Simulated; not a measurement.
# Atoms in Al₂Te₃

Al₂Te₃, monoclinic, space group Cc (No. 9), a = 12.839 Å, b = 7.356 Å, c = 8.050 Å and β = 120.6°. The picture shows the structure after relaxing cell and atoms with r²SCAN.

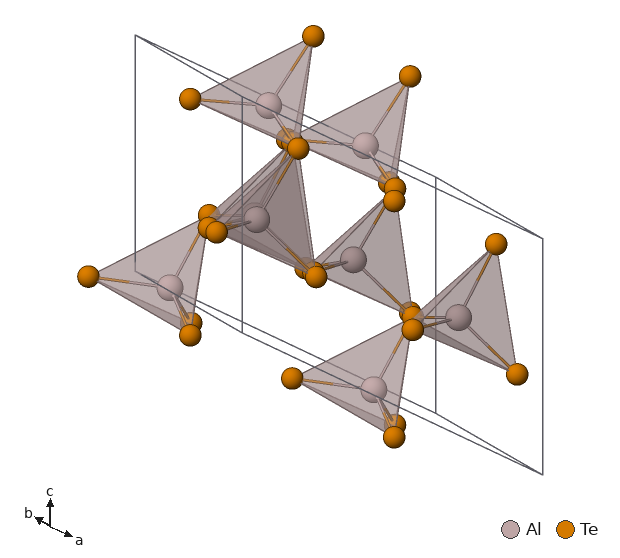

The Al atoms sit inside the shaded polyhedra. Thin lines mark the conventional cell. Atoms beyond the cell are drawn where they complete the neighbours of those inside.

Around each Al lie four Te, at the corners of a tetrahedron, 2.55–2.69 Å away. The AlTe₄ tetrahedra share corners with one another. The bonds link all atoms into one three-dimensional net.

The conventional cell holds 4 formula units in 654.5 Å³, which makes a density of 4.43 g/cm³. Whether Al₂Te₃ takes this structure at room conditions isn't tested here.

Run time: 68 s on 4 threads of Intel Xeon Platinum 8375C at 2.90GHz (Ice Lake), shared host (cell relaxation, r2SCAN, Al2Te3, 10 atoms, k-mesh 4×4×4, cutoff 500 eV).
